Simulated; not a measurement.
## Run report: AlSiH$_{4}$SO, molecular dynamics (part 1 of 2)

- system: AlSiH$_{4}$SO, multiplicity 2, SMILES [SiH3][O][Al][SH]
- method: UKS r2SCAN/6-31G*

The geometry comes from this level: PBE0-D4/def2-TZVP.

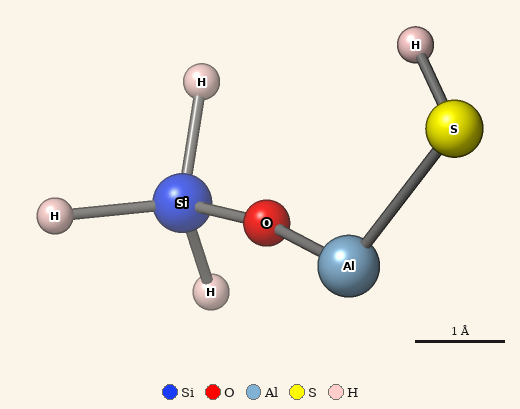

Fig. 1: The structure as given in the input (ball-and-stick view, seen at a tilt). Sticks mark near contacts.

**Key numbers**

| quantity | value |
| --- | --- |
| outcome | finished |
| mean temperature over the second half | 533 K |
| trajectory | 30 steps, 15 fs |
| ensemble | nvt_nose_hoover |
| temperature in the input | 700 K |
| time step | 0.5 fs |
| potential energy (last step) | −27419.7771 eV |
| ⟨S²⟩ (last step) | 0.754 |
| SCF solution under orbital rotations (last step) | stable |
| largest force (length of the vector) (last step) | 1.075 eV/Å |
| dipole moment (last step) | 1.82 D |
| hardware | 4 threads of Intel Xeon, 15 GiB of memory available, shared host |
| wall time | 56 s (CPU time 3.5 min) |
| peak memory | 0.45 GiB |

**Remarks**

So short a trajectory is not equilibrated.

**The input**
```yaml
crystal:
  periodic: [false, false, false]
  atoms:
    - {symbol: Si, position_ang: [-0.153946, 1.473680, -0.237310]}
    - {symbol: O, position_ang: [0.275787, 0.039944, 0.401535]}
    - {symbol: Al, position_ang: [0.821706, -1.305488, 1.256700]}
    - {symbol: S, position_ang: [0.335731, -3.293974, 0.439778]}
    - {symbol: H, position_ang: [-1.124034, 1.260980, -1.343885]}
    - {symbol: H, position_ang: [-0.788220, 2.330842, 0.799103]}
    - {symbol: H, position_ang: [1.042925, 2.173299, -0.774518]}
    - {symbol: H, position_ang: [-0.317650, -2.736281, -0.597203]}
basis:
  gaussian: {orbitals: "6-31G*"}
magnetization: {spin_polarized: true, initial_magnetization: 1}
hamiltonian: {xc: {name: r2SCAN}}
md: {timestep: 0.5 fs, n_steps: 30, ensemble: nvt_nose_hoover, temperature: 700, initial_velocities: maxwell_boltzmann, seed: 990}
```

Command:
```bash
dft run in.yaml --threads 4 --pin off --events-out ev --progress --plain --max-ram 10444MiB
```

**Log**
```
Functional definition: r2SCAN
  name "r2SCAN"
  cite "Furness, Kaplan, Ning, Perdew & Sun, J. Phys. Chem. Lett. 11, 8208 (2020) doi:10.1021/acs.jpclett.0c02405"
  cite "Furness, Kaplan, Ning, Perdew & Sun, J. Phys. Chem. Lett. 11, 9248 (2020) doi:10.1021/acs.jpclett.0c03077"
  parent r2scan
  parameter k0 = 0.174
  parameter k1 = 0.065
  parameter a1 = 4.9479
  exchange = r2scan_x(k0 = k0, k1 = k1, a1 = a1)
  correlation = r2scan_c
935 factors; their error is unknown
mean field evaluation 1: about -27413.2560 eV, gradient 4.2e1 eV
mean field evaluation 2: about -27354.8836 eV, gradient 1.1e2 eV
mean field evaluation 4: about -27419.4008 eV, gradient 9.0e0 eV
mean field evaluation 8: about -27419.8841 eV, gradient 1.0e-1 eV
mean field evaluation 16: about -27419.8842 eV, gradient 4.5e-5 eV
mean field -27419.88416078 eV, -1007.6621570437 hartree, gradient 4.5e-5 eV, S^2 0.753247; 0 other end points of the search recorded, 0 dependent functions left out
the calculation of the forces begins
reference -27419.88417614 eV, -1007.6621576081 hartree; 28, 27 occupied and 52, 53 virtual orbitals, 935 factors
md step     0: t =     0.00 fs  T =   700.0 K  F+E_penalty+E_count = -27419.88416078 eV  E_kin = 0.542892 eV  conserved = -27419.34126879 eV  (31 SCF iters)
these checks for a lower state are left out or cut short: starts, cluster_reference, orbital_swaps, neighbouring_geometries, increment
935 factors; their error is unknown
mean field -27419.87908905 eV, -1007.6619706611 hartree, gradient 1.5e-5 eV, S^2 0.753253; 0 other end points of the search recorded, 0 dependent functions left out
the calculation of the forces begins
reference -27419.87910441 eV, -1007.6619712256 hartree; 28, 27 occupied and 52, 53 virtual orbitals, 935 factors
md step     1: t =     0.50 fs  T =   693.6 K  F+E_penalty+E_count = -27419.87908905 eV  E_kin = 0.537891 eV  conserved = -27419.34119826 eV  (34 SCF iters)
[... from here on the SCF iterations and repeated set-up lines of each step are left out, up to the last step ...]
md step     2: t =     1.00 fs  T =   682.6 K  F+E_penalty+E_count = -27419.87045572 eV  E_kin = 0.529364 eV  conserved = -27419.34109218 eV  (34 SCF iters)
md step     3: t =     1.50 fs  T =   669.1 K  F+E_penalty+E_count = -27419.85987599 eV  E_kin = 0.518900 eV  conserved = -27419.34097705 eV  (33 SCF iters)
md step     4: t =     2.00 fs  T =   655.3 K  F+E_penalty+E_count = -27419.84911491 eV  E_kin = 0.508235 eV  conserved = -27419.34088325 eV  (34 SCF iters)
md step     5: t =     2.50 fs  T =   643.1 K  F+E_penalty+E_count = -27419.83961656 eV  E_kin = 0.498787 eV  conserved = -27419.34083664 eV  (35 SCF iters)
md step     6: t =     3.00 fs  T =   633.5 K  F+E_penalty+E_count = -27419.83212258 eV  E_kin = 0.491290 eV  conserved = -27419.34084506 eV  (33 SCF iters)
md step     7: t =     3.50 fs  T =   626.2 K  F+E_penalty+E_count = -27419.82653382 eV  E_kin = 0.485654 eV  conserved = -27419.34090035 eV  (34 SCF iters)
md step     8: t =     4.00 fs  T =   620.3 K  F+E_penalty+E_count = -27419.82203974 eV  E_kin = 0.481091 eV  conserved = -27419.34097902 eV  (35 SCF iters)
md step     9: t =     4.50 fs  T =   614.3 K  F+E_penalty+E_count = -27419.81746299 eV  E_kin = 0.476452 eV  conserved = -27419.34105499 eV  (35 SCF iters)
md step    10: t =     5.00 fs  T =   606.8 K  F+E_penalty+E_count = -27419.81166646 eV  E_kin = 0.470620 eV  conserved = -27419.34110595 eV  (34 SCF iters)
md step    11: t =     5.50 fs  T =   596.8 K  F+E_penalty+E_count = -27419.80389428 eV  E_kin = 0.462852 eV  conserved = -27419.34111972 eV  (35 SCF iters)
md step    12: t =     6.00 fs  T =   584.0 K  F+E_penalty+E_count = -27419.79395965 eV  E_kin = 0.452963 eV  conserved = -27419.34109612 eV  (34 SCF iters)
md step    13: t =     6.50 fs  T =   569.1 K  F+E_penalty+E_count = -27419.78226181 eV  E_kin = 0.441344 eV  conserved = -27419.34104225 eV  (35 SCF iters)
md step    14: t =     7.00 fs  T =   553.0 K  F+E_penalty+E_count = -27419.76967410 eV  E_kin = 0.428856 eV  conserved = -27419.34097065 eV  (35 SCF iters)
md step    15: t =     7.50 fs  T =   537.2 K  F+E_penalty+E_count = -27419.75734955 eV  E_kin = 0.416639 eV  conserved = -27419.34089525 eV  (36 SCF iters)
md step    16: t =     8.00 fs  T =   523.4 K  F+E_penalty+E_count = -27419.74649947 eV  E_kin = 0.405890 eV  conserved = -27419.34082917 eV  (36 SCF iters)
md step    17: t =     8.50 fs  T =   512.7 K  F+E_penalty+E_count = -27419.73818384 eV  E_kin = 0.397661 eV  conserved = -27419.34078294 eV  (30 SCF iters)
md step    18: t =     9.00 fs  T =   506.3 K  F+E_penalty+E_count = -27419.73314154 eV  E_kin = 0.392683 eV  conserved = -27419.34076370 eV  (32 SCF iters)
md step    19: t =     9.50 fs  T =   504.5 K  F+E_penalty+E_count = -27419.73167666 eV  E_kin = 0.391257 eV  conserved = -27419.34077447 eV  (28 SCF iters)
md step    20: t =    10.00 fs  T =   507.0 K  F+E_penalty+E_count = -27419.73361195 eV  E_kin = 0.393208 eV  conserved = -27419.34081367 eV  (29 SCF iters)
md step    21: t =    10.50 fs  T =   513.1 K  F+E_penalty+E_count = -27419.73831673 eV  E_kin = 0.397913 eV  conserved = -27419.34087495 eV  (35 SCF iters)
md step    22: t =    11.00 fs  T =   521.4 K  F+E_penalty+E_count = -27419.74481217 eV  E_kin = 0.404403 eV  conserved = -27419.34094750 eV  (36 SCF iters)
md step    23: t =    11.50 fs  T =   530.6 K  F+E_penalty+E_count = -27419.75194834 eV  E_kin = 0.411544 eV  conserved = -27419.34101673 eV  (36 SCF iters)
md step    24: t =    12.00 fs  T =   539.3 K  F+E_penalty+E_count = -27419.75863424 eV  E_kin = 0.418259 eV  conserved = -27419.34106770 eV  (36 SCF iters)
md step    25: t =    12.50 fs  T =   546.4 K  F+E_penalty+E_count = -27419.76407478 eV  E_kin = 0.423766 eV  conserved = -27419.34108783 eV  (36 SCF iters)
md step    26: t =    13.00 fs  T =   551.5 K  F+E_penalty+E_count = -27419.76795676 eV  E_kin = 0.427754 eV  conserved = -27419.34107359 eV  (35 SCF iters)
md step    27: t =    13.50 fs  T =   555.0 K  F+E_penalty+E_count = -27419.77050475 eV  E_kin = 0.430441 eV  conserved = -27419.34103164 eV  (36 SCF iters)
md step    28: t =    14.00 fs  T =   557.6 K  F+E_penalty+E_count = -27419.77236865 eV  E_kin = 0.432459 eV  conserved = -27419.34098019 eV  (35 SCF iters)
md step    29: t =    14.50 fs  T =   560.4 K  F+E_penalty+E_count = -27419.77434842 eV  E_kin = 0.434586 eV  conserved = -27419.34094033 eV  (35 SCF iters)
these checks for a lower state are left out or cut short: starts, cluster_reference, orbital_swaps, neighbouring_geometries, increment
935 factors; their error is unknown
mean field -27419.77705749 eV, -1007.6582210703 hartree, gradient 1.9e-5 eV, S^2 0.753545; 0 other end points of the search recorded, 0 dependent functions left out
the calculation of the forces begins
reference -27419.77707287 eV, -1007.6582216357 hartree; 28, 27 occupied and 52, 53 virtual orbitals, 935 factors
935 factors; their error is unknown
mean field evaluation 256: about -27419.7771 eV, gradient 2.2e-4 eV
mean field -27419.77705749 eV, -1007.6582210703 hartree, gradient 1.9e-5 eV, S^2 0.753545; 1 other end points of the search recorded, 0 dependent functions left out
the calculation of the forces begins
reference -27419.77707287 eV, -1007.6582216357 hartree; 28, 27 occupied and 52, 53 virtual orbitals, 935 factors
md step    30: t =    15.00 fs  T =   564.0 K  F+E_penalty+E_count = -27419.77705749 eV  E_kin = 0.437417 eV  conserved = -27419.34093030 eV  (32 SCF iters)
```

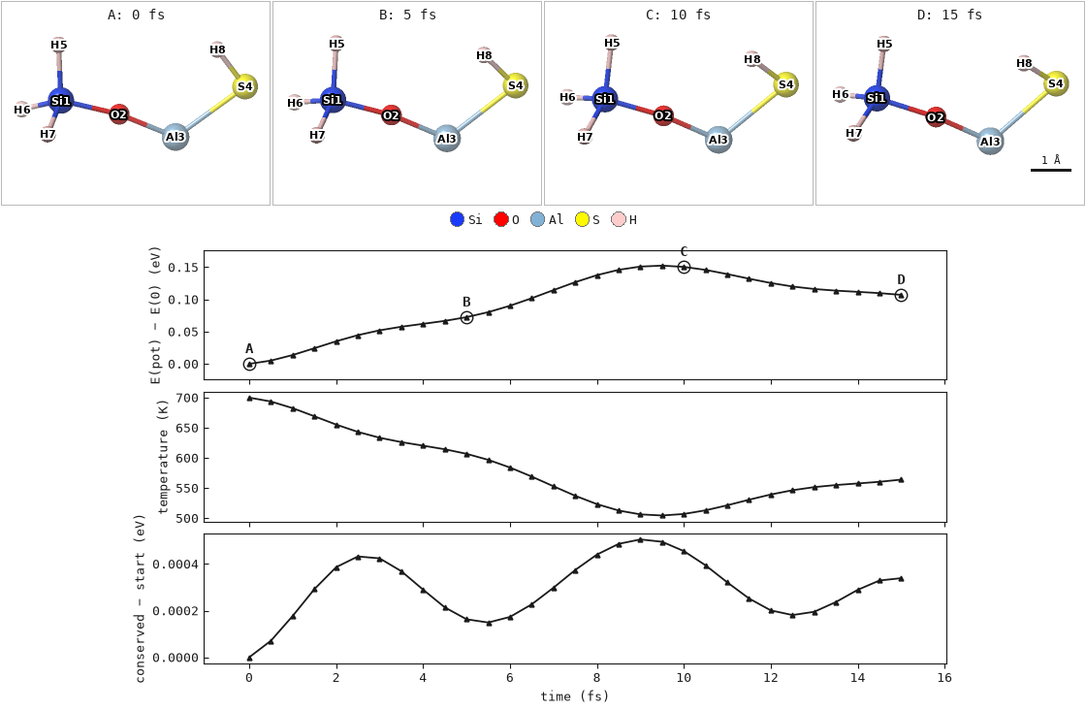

Fig. 2: Frames of the molecular dynamics (ball-and-stick, seen at a tilt) above the curves, on which the letters mark them. The trajectory kept here has 31 frames over 15 fs. The temperature starts at 700 K, ranges from 504 to 700 K and averages 533 K over the second half. The potential energy ends 0.107 eV above its first value. The conserved quantity stays within 0.0005 eV. After an unweighted best fit of the last frame on the first, the root-mean-square displacement is 0.20 Å, and H8 has moved furthest (0.33 Å).

```
Total energy: -27419.77707287 eV, -1007.6582216357 hartree
Atom 0 at    -0.198956     1.415147    -0.255813 Å, force    -0.323241    -0.558357    -0.014074 eV/Å
Atom 1 at     0.385362     0.006996     0.377758 Å, force     0.189792     0.356029     0.182255 eV/Å
Atom 2 at     0.892519    -1.299057     1.353426 Å, force    -0.200430    -0.371304    -0.131621 eV/Å
Atom 3 at     0.262349    -3.232155     0.389548 Å, force     0.432047    -0.119015     0.977496 eV/Å
Atom 4 at    -1.049390     0.991581    -1.398776 Å, force     0.077466     0.234445    -0.247590 eV/Å
Atom 5 at    -1.108659     2.131153     0.670666 Å, force     0.031007     0.066745     0.230005 eV/Å
Atom 6 at     0.880014     2.349554    -0.654299 Å, force     0.110568    -0.002824    -0.096149 eV/Å
Atom 7 at     0.044440    -2.427990    -0.632673 Å, force    -0.317210     0.394280    -0.900321 eV/Å
Dipole moment:     0.128919     0.339995     0.106921 e Å
```

**Trajectory as extended XYZ (Å, eV, eV/Å), 31 frames, from step=0 to step=30**
```
8
Properties=species:S:1:pos:R:3:forces:R:3 step=0 time_fs=0.0 energy=-27419.88416 temperature=700.0
Si   -0.1539    1.4737   -0.2373   -0.1134   0.4159  -0.1690
O     0.2758    0.0399    0.4015   -0.0360  -0.1430  -0.0723
Al    0.8217   -1.3055    1.2567    0.2601  -0.3222   0.4131
S     0.3357   -3.2940    0.4398    0.0404  -0.1420   0.0623
H    -1.1240    1.2610   -1.3439   -0.0394   0.0368  -0.0491
H    -0.7882    2.3308    0.7991   -0.0306   0.0646   0.0066
H     1.0429    2.1733   -0.7745    0.0173   0.0595  -0.0341
H    -0.3176   -2.7363   -0.5972   -0.0983   0.0304  -0.1577
8
Properties=species:S:1:pos:R:3:forces:R:3 step=1 time_fs=0.5 energy=-27419.87909 temperature=693.6
Si   -0.1545    1.4717   -0.2381   -0.2582   0.3248  -0.0685
O     0.2789    0.0393    0.4004    0.0057  -0.1787  -0.0383
Al    0.8239   -1.3048    1.2596    0.2484  -0.3235   0.4025
S     0.3331   -3.2921    0.4380    0.1537  -0.2065   0.2431
H    -1.1269    1.2426   -1.3361   -0.0430   0.0605  -0.1142
H    -0.8045    2.3216    0.7943   -0.0164   0.0786   0.0177
H     1.0353    2.1757   -0.7632    0.1202   0.1296  -0.1036
H    -0.3007   -2.7218   -0.5934   -0.2104   0.1153  -0.3387
8
Properties=species:S:1:pos:R:3:forces:R:3 step=2 time_fs=1.0 energy=-27419.87046 temperature=682.6
Si   -0.1552    1.4697   -0.2388   -0.4049   0.2357   0.0277
O     0.2820    0.0386    0.3993    0.0471  -0.2118  -0.0047
Al    0.8262   -1.3042    1.2625    0.2359  -0.3245   0.3910
S     0.3306   -3.2903    0.4363    0.2487  -0.2635   0.4020
H    -1.1299    1.2243   -1.3286   -0.0421   0.0844  -0.1737
H    -0.8209    2.3125    0.7895    0.0005   0.0890   0.0248
H     1.0280    2.1784   -0.7522    0.2186   0.1979  -0.1696
H    -0.2842   -2.7071   -0.5905   -0.3038   0.1927  -0.4975
8
Properties=species:S:1:pos:R:3:forces:R:3 step=3 time_fs=1.5 energy=-27419.85988 temperature=669.1
Si   -0.1558    1.4677   -0.2396   -0.5482   0.1521   0.1155
O     0.2851    0.0379    0.3981    0.0878  -0.2415   0.0281
Al    0.8284   -1.3036    1.2655    0.2228  -0.3253   0.3786
S     0.3280   -3.2885    0.4345    0.3179  -0.3040   0.5243
H    -1.1330    1.2062   -1.3216   -0.0358   0.1088  -0.2263
H    -0.8372    2.3037    0.7848    0.0202   0.0957   0.0281
H     1.0213    2.1816   -0.7415    0.3064   0.2607  -0.2291
H    -0.2685   -2.6918   -0.5887   -0.3709   0.2535  -0.6194
8
Properties=species:S:1:pos:R:3:forces:R:3 step=4 time_fs=2.0 energy=-27419.84912 temperature=655.3
Si   -0.1565    1.4658   -0.2404   -0.6822   0.0773   0.1913
O     0.2883    0.0372    0.3970    0.1271  -0.2671   0.0598
Al    0.8307   -1.3030    1.2685    0.2091  -0.3265   0.3653
S     0.3255   -3.2867    0.4329    0.3561  -0.3193   0.5981
H    -1.1362    1.1884   -1.3150   -0.0234   0.1340  -0.2705
H    -0.8535    2.2951    0.7802    0.0425   0.0989   0.0277
H     1.0152    2.1854   -0.7314    0.3773   0.3137  -0.2795
H    -0.2537   -2.6760   -0.5884   -0.4065   0.2889  -0.6922
8
Properties=species:S:1:pos:R:3:forces:R:3 step=5 time_fs=2.5 energy=-27419.83962 temperature=643.1
Si   -0.1573    1.4639   -0.2411   -0.8013   0.0143   0.2520
O     0.2914    0.0364    0.3958    0.1648  -0.2879   0.0898
Al    0.8330   -1.3024    1.2715    0.1948  -0.3280   0.3512
S     0.3230   -3.2849    0.4312    0.3616  -0.3031   0.6161
H    -1.1394    1.1709   -1.3092   -0.0045   0.1602  -0.3058
H    -0.8697    2.2867    0.7757    0.0673   0.0989   0.0241
H     1.0101    2.1900   -0.7220    0.4261   0.3533  -0.3187
H    -0.2398   -2.6595   -0.5897   -0.4089   0.2924  -0.7086
8
Properties=species:S:1:pos:R:3:forces:R:3 step=6 time_fs=3.0 energy=-27419.83212 temperature=633.5
Si   -0.1581    1.4619   -0.2418   -0.9004  -0.0343   0.2954
O     0.2946    0.0355    0.3947    0.2004  -0.3036   0.1180
Al    0.8353   -1.3019    1.2746    0.1800  -0.3303   0.3361
S     0.3205   -3.2832    0.4297    0.3366  -0.2527   0.5774
H    -1.1427    1.1538   -1.3040    0.0208   0.1873  -0.3319
H    -0.8858    2.2786    0.7711    0.0941   0.0962   0.0177
H     1.0060    2.1954   -0.7133    0.4486   0.3761  -0.3452
H    -0.2269   -2.6423   -0.5928   -0.3800   0.2612  -0.6675
8
Properties=species:S:1:pos:R:3:forces:R:3 step=7 time_fs=3.5 energy=-27419.82653 temperature=626.2
Si   -0.1590    1.4600   -0.2425   -0.9761  -0.0670   0.3207
O     0.2978    0.0347    0.3936    0.2335  -0.3137   0.1439
Al    0.8376   -1.3014    1.2777    0.1648  -0.3332   0.3202
S     0.3181   -3.2814    0.4281    0.2865  -0.1693   0.4874
H    -1.1459    1.1371   -1.2996    0.0519   0.2154  -0.3490
H    -0.9016    2.2707    0.7667    0.1223   0.0913   0.0094
H     1.0029    2.2017   -0.7055    0.4426   0.3801  -0.3585
H    -0.2149   -2.6245   -0.5974   -0.3255   0.1965  -0.5742
```
